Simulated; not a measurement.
# The crystal structure of Al₂O₃

Al₂O₃, monoclinic, space group C2/c (No. 15), a = 8.761 Å, b = 5.736 Å, c = 5.100 Å and β = 114.2°. This is the relaxed structure, by PBEsol.

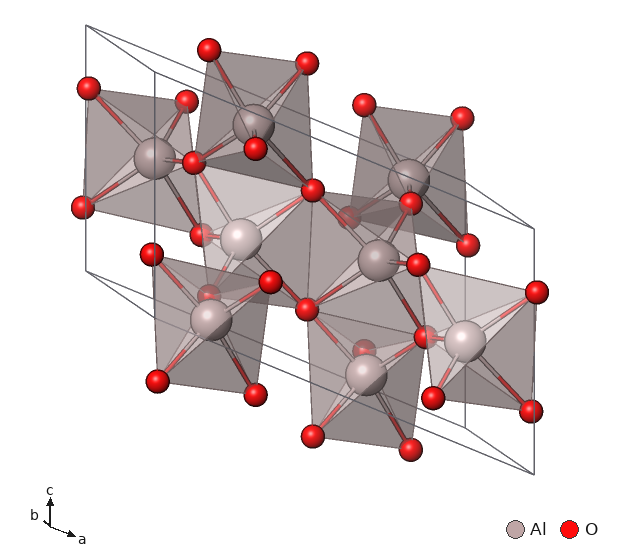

The Al atoms sit inside the shaded polyhedra. Thin lines mark the conventional cell. Atoms beyond the cell are drawn where they complete the neighbours of those inside.

Each Al has five O neighbours, 1.77–1.99 Å away, at the corners of a distorted trigonal bipyramid. The AlO₅ trigonal bipyramids share edges and corners with one another. The bonds link all atoms into one three-dimensional net.

With 4 formula units in a cell of 233.7 Å³ the density is 2.90 g/cm³. This is not the usual form of Al₂O₃, which has the space group R3̄c.

Run time: 22 s on 4 threads of Arm Neoverse V1, shared host (cell relaxation, PBEsol, Al2O3, 10 atoms, k-mesh 4×4×4, cutoff 600 eV).
